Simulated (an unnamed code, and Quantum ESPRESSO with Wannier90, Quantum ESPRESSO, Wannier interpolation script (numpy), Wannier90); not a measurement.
# MnAu in the unnamed code and in Quantum ESPRESSO with Wannier90

Aim: run one cell of MnAu through two programs and see how far the Hall conductivities agree.

Main program and level: unnamed code, and Quantum ESPRESSO with Wannier90; PBEsol, plane waves, spinors with spin–orbit coupling; Wannier interpolation.

## Step 1: The starting structure

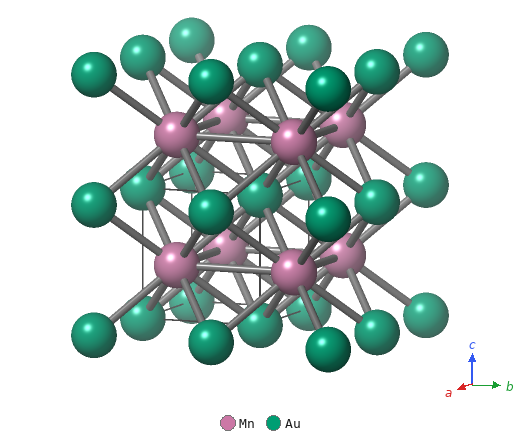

The cell as given, slightly off an axis (manganese pink, gold teal). 2×2×2 cells are drawn. Some periodic images of atoms are drawn too.

The cell is taken from the Materials Project. The cell comes from a database of computed structures and need not be a phase that has been made.

## Step 2: SCF on spinors, the unnamed code

Without spin–orbit coupling the anomalous Hall conductivity of a collinear magnet vanishes, so the run uses two-component states. It also sets the energy scale for the windows of the Wannier step. With the coupling on, the direction of the moments lowers the symmetry and decides which components may be finite. A path through the zone is solved too, as a test for the model.

Starting order: parallel moments, majority spin along (0.00, 0.00, 1.00).

input.yaml reads:

```yaml
crystal:
  lattice:
    - [3.188725, 0.0, 0.0]
    - [0.0, 3.188725, 0.0]
    - [0.0, 0.0, 3.309863]
  atoms:
    - { symbol: Mn, position: [0.5, 0.5, 0.5], spin: 3.5, spin_axis: [0.0, 0.0, 1.0] }
    - { symbol: Au, position: [0.0, 0.0, 0.0] }
kpoints:
  mp_grid: { grid: [7, 7, 6] }
  band_path:
    path:
      - [0.0, 0.0, 0.0]
      - [0.0, 0.5, 0.0]
      - [0.5, 0.5, 0.0]
      - [0.0, 0.0, 0.0]
      - [0.0, 0.0, 0.5]
      - [0.0, 0.5, 0.5]
    npoints: 15
scf:
  occupations: { method: fermi_dirac, width: 0.05 }
  n_extra_bands: 20
  max_iter: 120
hamiltonian:
  xc: pbesol
  pseudopotentials: { kind: nc_fr }
magnetization:
  noncollinear: true
  spin_orbit: true
basis:
  ecutwfc: 1040.0
output:
  write_bands: true
  eigenvalues: true
checkpoint:
  write: ck
```

Started as:

```bash
dft run input.yaml --threads 2 --pin off --max-ram 6144MiB --backend cpu --events-out ev --progress --plain --runs-dir out
```

Numbers of over 12 decimals in the logs are rounded to 6 here.

Log:

```text
Warning: basis.ecutwfc = 1040 eV is below the records' recommended 1306.14654 eV, and the density's cutoff is lower with it unless basis.ecutrho_ratio is high enough to keep the records' density cutoff: compare with a run at a higher cutoff
scf.n_extra_bands = 20 over 34 filled bands (N_el = 34.0): the run solves 54 bands
Engine: dft, aarch64-unknown-linux-gnu
Pseudopotentials: kind: nc_fr
[...]
k-point 0: bands = [... 30 lower, 15.2210, 15.2932, 15.4586, 17.7423, 17.9006, 18.7528, 18.8114, 18.8584, ... 16 higher]
  k-point 1: bands = [... 30 lower, 14.8924, 15.1154, 15.1593, 17.5545, 17.7841, 18.3230, 18.4792, 18.7254, ... 16 higher]
  k-point 2: bands = [... 30 lower, 14.5100, 14.6743, 14.8399, 16.3514, 16.7471, 17.1599, 17.8127, 17.9254, ... 16 higher]
  k-point 39: bands = [... 30 lower, 14.8792, 15.3542, 15.7118, 16.1166, 19.0584, 19.0899, 19.4029, 20.2268, ... 16 higher]
[key lines of the parts left out:]
SCF converged after 12 iterations
Magnetization: |M| = 4.1768 μB,  M = (-0.0000, +0.0000, +4.1768) μB
Free energy (F): -6977.626344 eV
Fermi energy:    16.904410 eV
```

It took 59 s on 2 threads of Arm Neoverse V2, shared host; peak memory 0.72 GiB; 2 min of CPU time.

This step gave:

| Item | Value |
| --- | --- |
| Fermi energy | 16.90 eV |
| magnetization | 4.177 μB |

The run ends ferromagnetic, in the typed pattern.

The cutoff lies under the one recommended for these potentials, to save time; total energies need not be converged at it.

## Step 3: Wannier functions

The dense sums are done on a tight-binding model made from this coarse mesh. The frozen window covers the Fermi energy, where the model has to be best; the outer window reaches high to give the trial orbitals states to project on.

Trial orbitals: Mn 4s, Mn 4p, Mn 3d, Au 6s, Au 6p and Au 5d (36 spinor functions). The windows are counted from the Fermi energy of the run before: outer to 37.9 eV above it, frozen to 3.0 eV.

input.yaml, the sections that differ from step 2:

```yaml
kpoints:
  mp_grid: { grid: [7, 7, 6] }
checkpoint:
  read: ck
  post_process_only: true
output:
  wannier:
    kmesh: [4, 4, 4]
    projections:
      - { species: Mn, l: s, shell: 4 }
      - { species: Mn, l: p, shell: 4 }
      - { species: Mn, l: d, shell: 3 }
      - { species: Au, l: s, shell: 6 }
      - { species: Au, l: p, shell: 6 }
      - { species: Au, l: d, shell: 5 }
    seedname: w
    disentanglement:
      window: [7.58, 54.79]
      frozen_window: [7.58, 19.9]
      conv_tol: 1.0e-07
      mix: 1.0
    minimise: true
    conv_tol: 1.0e-05
    max_iter: 1500
    write_tb: true
    ahc: { kmesh: [16, 16, 16], sigma_tolerance_s_per_cm: 10.0 }
# crystal, scf, hamiltonian, magnetization, basis: as in step 2
```

Log:

```text
[...]
Mn: the file doesn't list 4p, so it is added from the neutral free atom
Au: the file doesn't list 6p, so it is added from the neutral free atom
[...]
Crystal: 2 atoms, lattice volume = 33.655 Å³
Basis set: ecut = 1040 eV, 2557 PW (Γ)
Bands: 54, of which v1, the nominal top of the filled ones, is band 34 counted from 1 (33 counted from 0)
Symmetry: 8 space group operations + 8 with time reversal
[...]
WARN: <dir> 100 periodic images of 64 elements of H(R) lie 4.88e-4 to 1.95e-3 Å beyond their element's nearest image, near the 9.77e-4 Å window within which an element is shared among its images; whether they share it moves the interpolated H(k) by 3.0e-3 eV (Frobenius norm, root mean square over the Brillouin zone); at the model's own mesh points H(k) does not change
[key lines of the parts left out:]
Magnetization: |M| = 4.1768 μB,  M = (+0.0000, -0.0000, +4.1768) μB
Free energy (F): -6977.626344 eV
Fermi energy:    16.904410 eV
```

The job ended after 3.7 min (2 threads; peak memory 1.1 GiB; 7.4 min of CPU time).

Read from the output:

```yaml
gauge_invariant_spread: 25.48 Å²
total_spread: 31.40 Å²
line_searches_of_the_spread: 39
subspace_iterations: 44
mean_miss_of_frozen_states_between_mesh_points: 0.007552 eV
```

The run warns that some states missed the solver's threshold; the test on the path below shows whether that reached the model.

## Step 4: Sums over the zone

Now the model is summed over the zone. Several meshes show the convergence; the finer ones use the symmetry of the state to skip equivalent points.

A script picks the subspace from the projections, lowers the spread by a short descent, and takes spin and orbital operators from the orthonormalised projections. Pairs of states closer than 0.02 eV are damped in the spin and orbital sums (the key broadening serves the optics alone). Meshes are rounded to multiples of the Wannier mesh, and the results are averaged over the point group, which imposes its zeros and equalities. The tops of the windows are set anew from the energies on the Wannier mesh. Vectors are given as (σ_yz, σ_zx, σ_xy). The axis is that of the majority spin, which the programs print as a positive magnetization (up less down electrons); the magnetic moment of electrons points against their spin, so papers that count along it give the other sign.

berry.in reads:

```
seed = w
model = projections
fermi_energy = 16.90441
temperature = 300
threads = 2
electrons = 18
moments = -0.000 0.000 3.687  0.000 0.000 0.122
meshes = 20 20 20  44 44 44  64 64 64
reduce_mesh = true
outer_window = 7.58 54.68
frozen_window = 7.58 19.90
subspace_iterations = 15
spread_steps = 150
start = atomic
broadening = 0.2
plane = -0.0 -0.5 -0.5  0 1 0  0 0 1
plane_points = 61
node_window = 0.2
node_mesh = 14
tight_binding_limit = true
bands_file = bands.tsv
path = 0 0 0  0 0.5 0  0.5 0.5 0  0 0 0  0 0 0.5  0 0.5 0.5
check_window = 1.5
```

Started as:

```bash
python berry.py berry.in
```

Log:

```text
Wannier interpolation of Berry-phase quantities

 bands 89, functions 36, k-points 64 (4 4 4), neighbours 6
 states in the outer window: 64 to 72; frozen: 20 to 25
 subspace: Omega_I = 25.4770 A^2 after 15 iterations; least singular value of the projections 8.61e-02; spread descent 40 steps; share on the trial orbitals 0.9875
 total spread 41.5183 A^2
   n      centre (A)                     spread (A^2)
   1    1.5944    1.5944    1.6549     1.4965
   2    1.5944    1.5944    1.6549     1.5031
   3    1.5944    1.5944    1.6549     1.7593
   4    1.5944    1.5944    1.6549     1.8661
   5    1.5944    1.5944    1.6549     1.7440
   6    1.5944    1.5944    1.6549     1.8208
[...]
sums are averaged over 16 operations of the point group (8 with time reversal)
 Fermi level of the model for 18 electrons at 300 K: 16.9313 eV (+27 meV from the typed one)

 bands on the path within 1.5 eV of the Fermi level: miss against the run's own, r.m.s. 9.7 meV, largest 50 meV (682 levels)
 model ready after 11 s

 anomalous Hall conductivity at the Fermi level (S/cm)
   mesh            T = 0: yz          zx          xy    |  T: yz          zx          xy       seconds   points summed
   20   20   20          0.0         0.0      -148.2  |         0.0         0.0      -116.5       9.6      8000
   44   44   44          0.0         0.0      -223.8  |         0.0         0.0      -166.8       9.5      8064
   64   64   64          0.0         0.0      -198.0  |         0.0         0.0      -211.4      30.5     25920
 mesh 20 20 20: spin Hall z:xy x:yz y:zx      46.4     297.6     -91.3; orbital     802.3    1020.1     737.8; Nernst   0.000   0.000   1.389
 mesh 44 44 44: spin Hall z:xy x:yz y:zx      74.8     218.5     -87.2; orbital     850.9     964.6     698.7; Nernst   0.000   0.000   0.609
 mesh 64 64 64: spin Hall z:xy x:yz y:zx      78.1     208.4     -90.5; orbital     784.4     956.3     684.3; Nernst   0.000   0.000   0.225
 without the off-diagonal position elements, mesh 44 44 44, at T:         0.0         0.0      -153.5
 largest part removed by the averaging on the shifted mesh 20 20 20 (noise of model and mesh): ahc 39, shc 69, ohc 113

 at the Fermi level, T = 300 K: states below 17.999, density of states 1.060 /eV a cell
 anomalous Nernst conductivity yz zx xy (A/(m K)):     0.000     0.000     0.225
 plasma energies xx yy zz (eV):    6.507    6.507    6.514
 spin moment of the model (muB):    0.000    0.000    4.173
 orbital moment about the atoms (muB):   0.0000   0.0000   0.0319
 spin Hall conductivity ((hbar/e) S/cm); rows current, columns field
   x         0.0        0.0        0.0
             0.0        0.0      208.4
             0.0       90.5        0.0
   y         0.0        0.0     -208.4
             0.0        0.0        0.0
           -90.5        0.0        0.0
   z         0.0       78.1        0.0
           -78.1        0.0        0.0
             0.0        0.0        0.0
 orbital (atom-centred) Hall conductivity ((hbar/e) S/cm); rows current, columns field
   x         0.0        0.0        0.0
             0.0        0.0      956.3
             0.0     -684.3        0.0
   y         0.0        0.0     -956.3
             0.0        0.0        0.0
           684.3        0.0        0.0
   z         0.0      784.4        0.0
          -784.4        0.0        0.0
             0.0        0.0        0.0
[...]
curvature map on 61 x 61 points: largest |Omega| x y z (A^2)        0.0       27.6       24.8

 touching points of neighbouring bands within 0.2 eV: 22 found (5 s; the search isn't exhaustive)
    k (fractional)              lower band  E-EF (eV)  Chern number
  -0.3360  -0.2137   0.5000       18       0.147 line or unresolved
  -0.2137  -0.3360   0.5000       18       0.147 line or unresolved
   0.3903  -0.3903   0.2322       18      -0.089 line or unresolved
  -0.3903   0.3903   0.2322       18      -0.089 line or unresolved
   0.3456  -0.3456   0.3188       17      -0.157 line or unresolved
  -0.3456   0.3456   0.3188       17      -0.157 line or unresolved
   0.3327   0.3327   0.3664       18      -0.015 line or unresolved
   0.3903   0.3903   0.2322       18      -0.089 line or unresolved
   0.2524   0.3046  -0.5000       18       0.196 line or unresolved
   0.3046   0.2524  -0.5000       18       0.196 line or unresolved
  -0.3327  -0.3327  -0.3664       18      -0.015 line or unresolved
   0.3327   0.3327  -0.3664       18      -0.015 line or unresolved
  -0.5000  -0.5000  -0.0528       19      -0.174       +1
   0.3327  -0.3327   0.3664       18      -0.015 line or unresolved
  -0.3327   0.3327   0.3664       18      -0.015 line or unresolved
   0.3903   0.3903  -0.2322       18      -0.089 line or unresolved
  -0.5000   0.5000   0.0528       19      -0.174       -1
  -0.3903  -0.3903  -0.2322       18      -0.089 line or unresolved
   0.4124  -0.4115   0.0000       19       0.078 line or unresolved
  -0.4115   0.4124   0.0000       19       0.078 line or unresolved
   0.3317  -0.2193   0.5000       18       0.157 line or unresolved
  -0.2193   0.3317  -0.5000       18       0.157 line or unresolved

 done after 75 s
```

Run time: 75 s. Hardware: 2 threads; peak memory 0.34 GiB; 2.2 min of CPU time.

Counting electrons on the dense mesh moves the Fermi energy by +27 meV from the typed one; the mesh and smearing of the self-consistent run and the miss of the model all enter. All sums of the script use the moved value.

The model follows the run's bands within 1.5 eV of the Fermi energy to 9.7 meV r.m.s. and 50 meV at worst, inside the 50 and 400 meV that were set as limits.

On the meshes from coarse to fine the Hall conductivity along the spin axis at 300 K reads -117, -167 and -211 S/cm. The last step changes it by about 21 %, so the sum is not converged.

On the meshes from coarse to fine the spin Hall component z:xy at 300 K reads 46, 75 and 78 (hbar/e) S/cm. The last step changes it by about 4 %.

T = 300 K, mesh [64, 64, 64]. Anomalous Hall conductivity, xy against shift of the Fermi energy, zero at the neutral filling:

| shift of the Fermi energy (eV) | anomalous Hall conductivity, xy (S/cm) |
| --- | --- |
| -1.4 | 297 |
| -1.2 | 568 |
| -1.0 | -70.8 |
| -0.8 | -173 |
| -0.6 | -220 |
| -0.4 | -220 |
| -0.2 | -285 |
| 0.0 | -211 |
| 0.2 | -227 |
| 0.4 | -443 |
| 0.6 | -316 |
| 0.8 | -145 |
| 1.0 | 203 |
| 1.2 | 58.7 |
| 1.4 | 268 |

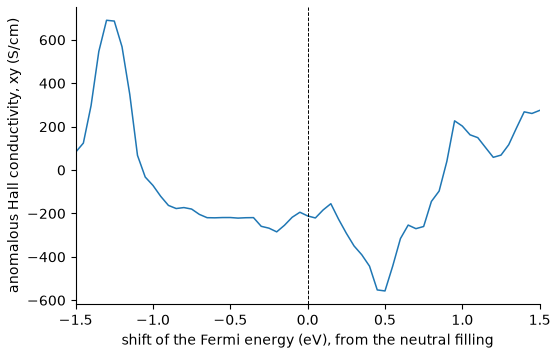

Anomalous Hall conductivity, xy, plotted against shift of the Fermi energy.

T = 300 K, mesh [64, 64, 64]. Table of spin Hall conductivity, z:xy by shift of the Fermi energy, zero at the neutral filling:

| shift of the Fermi energy (eV) | spin Hall conductivity, z:xy ((hbar/e) S/cm) |
| --- | --- |
| -1.4 | 618 |
| -1.2 | 447 |
| -1.0 | 400 |
| -0.8 | 367 |
| -0.6 | 311 |
| -0.4 | 251 |
| -0.2 | 179 |
| 0.0 | 78.1 |
| 0.2 | 164 |
| 0.4 | 259 |
| 0.6 | 112 |
| 0.8 | -8.8 |
| 1.0 | 83.7 |
| 1.2 | 28.2 |
| 1.4 | 1.20 |

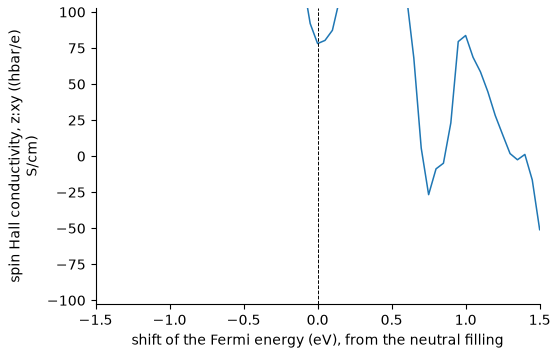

Spin Hall conductivity, z:xy against shift of the Fermi energy. Below 1 eV the curve runs off the scale.

## Step 5: Self-consistent run, Quantum ESPRESSO

The second program starts from the same cell and the same pattern of moments (typed as fractions of the valence charge, somewhat larger).

Starting order: parallel moments, majority spin along (0.00, 0.00, 1.00).

scf.in reads:

```
&control
  calculation = 'scf', prefix = 'w', outdir = './tmp', pseudo_dir = './pseudo'
/
&system
  ibrav = 0, nat = 2, ntyp = 2
  ecutwfc = 82
  occupations = 'smearing', smearing = 'fd', degauss = 0.003675
  nbnd = 55
  noncolin = .true., lspinorb = .true.
  starting_magnetization(1) = 0.350, angle1(1) = 0.0000, angle2(1) = 0.0000
/
&electrons
  conv_thr = 1e-09, mixing_beta = 0.4, mixing_mode = 'plain', electron_maxstep = 100
/
CELL_PARAMETERS angstrom
 3.18872500 0.00000000 0.00000000
 0.00000000 3.18872500 0.00000000
 0.00000000 0.00000000 3.30986300
ATOMIC_SPECIES
 Mn 1.0 Mn.upf
 Au 1.0 Au.upf
ATOMIC_POSITIONS crystal
 Mn 0.50000000 0.50000000 0.50000000
 Au 0.00000000 0.00000000 0.00000000
K_POINTS automatic
 7 7 6 0 0 0
```

Started as:

```bash
OMP_NUM_THREADS=1 mpirun -n 2 pw.x -nk 2 -in scf.in > scf.out
```

Log:

```text
[excerpt: banner, timings and solver notes left out]
Program PWSCF v.7.5 starts
     bravais-lattice index     =            0
     lattice parameter (alat)  =       6.0258  a.u.
     unit-cell volume          =     227.1124 (a.u.)^3
     number of atoms/cell      =            2
     number of atomic types    =            2
     number of electrons       =        34.00
     number of Kohn-Sham states=           55
[...]
Called by *egterg:
     Called by h_psi:
     General routines
     Parallel routines
=------------------------------------------------------------------------------=
   JOB DONE.
=------------------------------------------------------------------------------=
=------------------------------------------------------------------------------=
   JOB DONE.
=------------------------------------------------------------------------------=
[key lines of the parts left out:]
total magnetization       =     0.00    -0.00     4.18 Bohr mag/cell
!    total energy              =    -512.85045576 Ry
the Fermi energy is    16.9046 ev
convergence has been achieved in  11 iterations
```

Numbers from this step:

```
Fermi energy           : 16.90 eV
magnetization          : 0, 0, 4.18 μB
absolute magnetization : 4.31 μB
```

The run ends ferromagnetic, in the typed pattern.

## Step 6: Non-self-consistent run

This interface needs every point of a uniform mesh, without symmetry, and many empty states for the outer window.

nscf.in reads:

```
&control
  calculation = 'nscf', prefix = 'w', outdir = './tmp', pseudo_dir = './pseudo', verbosity = 'low'
/
&system
  ibrav = 0, nat = 2, ntyp = 2
  ecutwfc = 82
  occupations = 'smearing', smearing = 'fd', degauss = 0.003675
  nbnd = 90
  noncolin = .true., lspinorb = .true.
  starting_magnetization(1) = 0.350, angle1(1) = 0.0000, angle2(1) = 0.0000
  nosym = .true., noinv = .true.
/
&electrons
  conv_thr = 1e-09, mixing_beta = 0.4, mixing_mode = 'plain', electron_maxstep = 100, diago_full_acc = .true.
/
CELL_PARAMETERS angstrom
 3.18872500 0.00000000 0.00000000
 0.00000000 3.18872500 0.00000000
 0.00000000 0.00000000 3.30986300
ATOMIC_SPECIES
 Mn 1.0 Mn.upf
 Au 1.0 Au.upf
ATOMIC_POSITIONS crystal
 Mn 0.50000000 0.50000000 0.50000000
 Au 0.00000000 0.00000000 0.00000000
K_POINTS crystal
64
 0.0000000000 0.0000000000 0.0000000000 0.01562500
 0.0000000000 0.0000000000 0.2500000000 0.01562500
 0.0000000000 0.0000000000 0.5000000000 0.01562500
 ... (the rest of the uniform mesh)
```

Started as:

```bash
OMP_NUM_THREADS=1 mpirun -n 2 pw.x -nk 2 -in nscf.in > nscf.out
```

Log:

```text
[excerpt: banner, timings and solver notes left out]
[banner, memory and clock lines left out]
     bravais-lattice index     =            0
     lattice parameter (alat)  =       6.0258  a.u.
     unit-cell volume          =     227.1124 (a.u.)^3
     number of atoms/cell      =            2
     number of atomic types    =            2
     number of electrons       =        34.00
     number of Kohn-Sham states=           90
     kinetic-energy cutoff     =      82.0000  Ry
     charge density cutoff     =     328.0000  Ry
[...]
36.8971  37.0691  39.6370  40.4611  41.9480  42.0758  42.6585  42.7809
    42.8667  43.1744  43.5993  43.9949  44.6176  45.1103  45.8627  46.5328
    49.0055  49.0780  49.5162  49.5684  53.0642  53.2629  53.7590  54.0694
    55.1931  55.4590  55.7090  56.0654  56.1663  56.8496  57.1816  57.5962
    57.6650  58.1105
     the Fermi energy is    17.0505 ev
     (compare with:    16.9046 eV, computed in scf)
     XML data file, pseudopotentials, collected wavefunctions
```

## Step 7: The interface to Wannier90

Overlaps between neighbouring points give spreads and the position operator; the spin matrices serve the spin current.

pw2wan.in reads:

```
&inputpp
  outdir = './tmp', prefix = 'w', seedname = 'w'
  write_mmn = .true., write_amn = .true., write_spn = .true., spn_formatted = .true.
/
```

Started as:

```bash
OMP_NUM_THREADS=1 mpirun -n 2 pw2wannier90.x -in pw2wan.in > pw2wannier90.out
```

Log:

```text
[excerpt: banner, timings and solver notes left out]
[banner, memory and clock lines left out]
     Reading nscf_save data
     ./tmp/w.save/
     IMPORTANT: XC functional enforced from input :
     Exchange-correlation= PBESOL
                           (   1   4  10   8   0   0   0)
     Any further DFT definition will be discarded
     Please, verify this is what you really want
     Reading collected, re-writing distributed wavefunctions
      Spin CASE ( non-collinear )
  Wannier mode is: standalone
  -----------------
  *** Reading nnkp
  -----------------
[...]
0.500000    0.500000    0.518995  1  1  1    1.000000
[... cut ...]
  *** Compute  A projections
  Number of local k points =       64
  AMN calculated
  ---------------
  *** Compute  M
  ---------------
  Number of local k points =       64
  MMN calculated
  ------------------
  *** Compute  Spin
  ------------------
  Number of local k points =       64
  SPIN calculated
  *** Orbital terms are not computed
  *** SHC terms are not computed
  ----------------
  *** Write bands
  ----------------
  *** Plot info is not printed
  *** Parity info is not printed
  ------------
  *** Stop pp
  ------------
     Internal routines:
     Internal routines:
```

(Part 1 of 2 ends here.)

[Logs and program files are shortened in this print: banners, set-up blocks, solver, clock and traceback lines can be left out without a mark of their own.]

[Logs are printed without paths, hosts, clocks, repeated set-up lines and the standing remarks that a program may print on its own settings, such as how far it seeks lower states.]

[Hosts, paths, dates, database ids (printed as entryN), source tags and the programs' standing remarks are cut or masked in the printed files.]

[Where a cell is said to come from a database of computed structures, the database is the Materials Project.]

[Lattice constants of own cells that a recipe calls measured were typed without a cited source.]
